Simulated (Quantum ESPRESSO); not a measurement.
# Energy of Ir$_{6}$Rh$_{2}$Cl along an even scaling of the cell

System: Ir$_{6}$Rh$_{2}$Cl (Fm-3m, 9 atoms in the cell).
Method: Kohn-Sham DFT of a periodic cell, BLYP with D3(BJ), GBRV 1.5 PBE, no spin polarisation (Quantum ESPRESSO 7.5).

The 7 runs differ only in the geometry, by an even scaling of the cell at fixed fractional positions. The structure was made by swapping elements on the sites of another compound; it need not be a known phase.

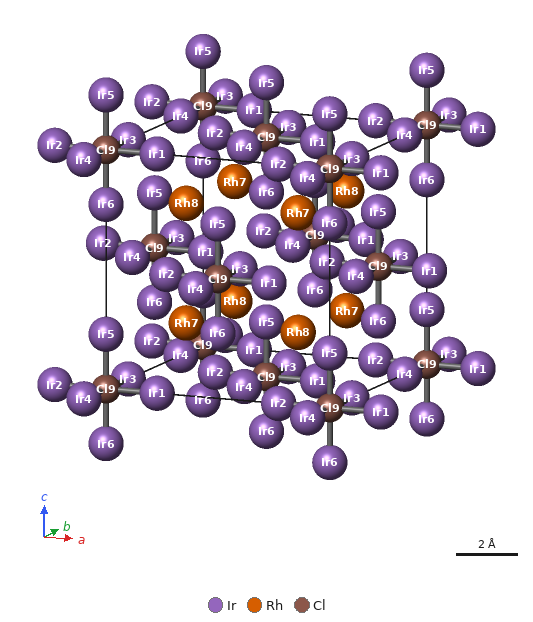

Figure 1. The structure of run 4 (ball-and-stick view of the cell 4 times as large as that of the calculation, set on its symmetry axes, seen slightly off an axis; atoms are numbered from 1 in the order of the input). An atom can appear more than once, as a periodic image.

## Input of run 4
```
&CONTROL
  calculation = 'scf'
  prefix = 'pwscf'
  outdir = './tmp'
  pseudo_dir = './pseudo'
  tprnfor = .true.
  tstress = .true.
  disk_io = 'nowf'
  verbosity = 'high'
/
&SYSTEM
  ibrav = 0
  nat = 9
  ntyp = 3
  ecutwfc = 45
  ecutrho = 360
  nbnd = 80
  input_dft = 'blyp'
  occupations = 'smearing'
  smearing = 'fd'
  degauss = 0.00999582
  vdw_corr = 'grimme-d3'
  dftd3_version = 4
  tot_charge = 1
/
&ELECTRONS
  conv_thr = 1.8d-09
  electron_maxstep = 120
  mixing_beta = 0.5
/
ATOMIC_SPECIES
Ir   192.2170 ir_pbe_v1.2.uspp.F.UPF
Rh   102.9055 rh_pbe_v1.4.uspp.F.UPF
Cl    35.4500 cl_pbe_v1.4.uspp.F.UPF
CELL_PARAMETERS angstrom
   0.0000000000    4.0574006500    4.0574006500
   4.0574006500    0.0000000000    4.0574006500
   4.0574006500    4.0574006500    0.0000000000
ATOMIC_POSITIONS crystal
Ir     0.7714987200    0.2285012800    0.2285012800
Ir     0.2285012800    0.7714987200    0.7714987200
Ir     0.2285012800    0.7714987200    0.2285012800
Ir     0.7714987200    0.2285012800    0.7714987200
Ir     0.2285012800    0.2285012800    0.7714987200
Ir     0.7714987200    0.7714987200    0.2285012800
Rh     0.2500000000    0.2500000000    0.2500000000
Rh     0.7500000000    0.7500000000    0.7500000000
Cl     0.0000000000    0.0000000000    0.0000000000
K_POINTS automatic
3 3 3 1 1 1
```

Command:
```bash
OMP_NUM_THREADS=1 pw.x -in pw.in > pw.out
```

Run 3 differs from it as follows:
```diff
-   0.0000000000    4.0574006500    4.0574006500
-   4.0574006500    0.0000000000    4.0574006500
-   4.0574006500    4.0574006500    0.0000000000
+   0.0000000000    4.0301689526    4.0301689526
+   4.0301689526    0.0000000000    4.0301689526
+   4.0301689526    4.0301689526    0.0000000000
```

## Results, with one run withheld

| run | volume per atom (Å³) | free energy per atom, from the lowest run given (meV) | pressure (GPa) |
| --- | --- | --- | --- |
| 1 | 13.953 | 329.72 | 55.33 |
| 2 | 14.250 | 236.43 | 45.30 |
| 3 | 14.546 | ? | ? |
| 4 | 14.843 | 100.82 | 28.27 |
| 5 | 15.140 | 55.03 | 21.07 |
| 6 | 15.437 | 21.84 | 14.62 |
| 7 | 15.734 | 0.00 | 8.84 |

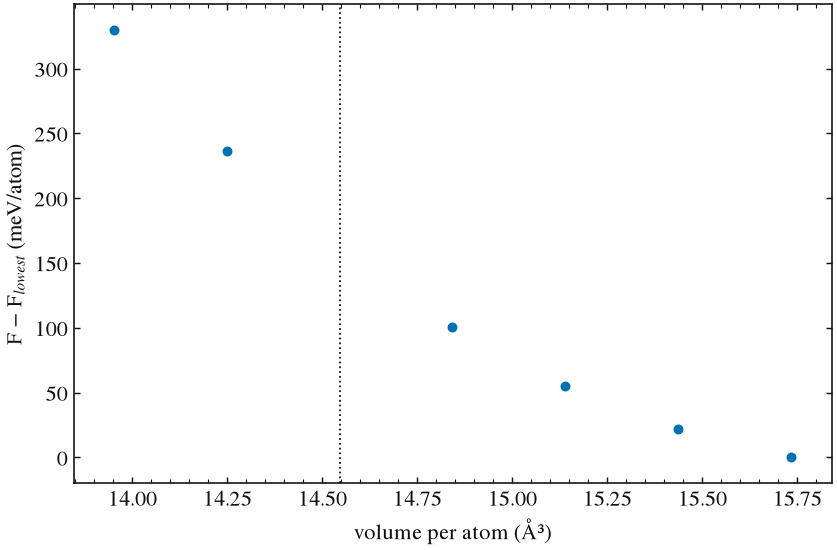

Figure 2. Free energy per atom of the runs given; the dotted line marks run 3.

Estimate the energy of run 3 from the others.

A cubic polynomial in V^(−2/3) (the Birch–Murnaghan form), fitted to the 6 runs given, misses them by at most 0.06 meV per atom. With x = V^(−2/3) − 0.16537 Å⁻², it reads F = 96.121 + 23343 x + 1.2659e+06 x² + 3.2311e+06 x³ (meV per atom). At run 3 it gives 160.89 meV per atom, and the run itself gives 160.75. The slope of the fit gives a pressure −dF/dV of 36.47 GPa there, and the run prints 36.31 GPa. The two needn't agree exactly: the fit is approximate, and the printed stress is taken on a finite basis. The fit has no minimum inside this range.

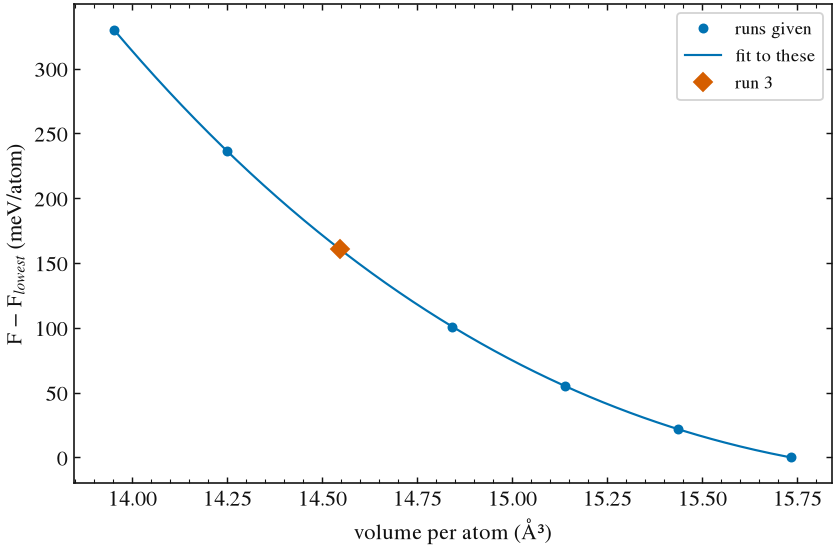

Figure 3. The fit and the withheld run.

## Some lines of the output (run 3)
```
[...]
     total energy              =   -1464.00808370 Ry
     total energy              =   -1464.01566372 Ry
     total energy              =   -1464.01719195 Ry
     total energy              =   -1464.01754986 Ry
     total energy              =   -1464.01763746 Ry
     total energy              =   -1464.01765328 Ry
     total energy              =   -1464.01765609 Ry
     total energy              =   -1464.01765649 Ry
     total energy              =   -1464.01765651 Ry
     the Fermi energy is    22.1085 ev
!    total energy              =   -1464.01765652 Ry
     The total energy is F=E-TS. E is the sum of the following terms:
     Computing stress (Cartesian axis) and pressure
          total   stress  (Ry/bohr**3)                   (kbar)     P=      363.14
```

Notes: Settings chosen away from the usual ones: kshift set to [1, 1, 1]; verbose set to true; tot_charge set to 1.0. Further notes kept with the run: potentials made for another functional. Notes on the run: negative rho. Points of doubt noted for this run: coarse mesh; potentials made for another functional. The cell is charged and computed with a neutralising background, so its energy and pressure depend on the cell and aren't those of a real crystal. Spin–orbit coupling is left out, which matters for Ir.

Cost: 7 timed runs behind this (BLYP+D3(BJ) single point; inputs of 9 atoms) took 82 to 93 s of wall time each (median 88 s), on one thread of Intel Xeon 6975P-C (Granite Rapids). The hosts were shared with other jobs, which can slow a run.
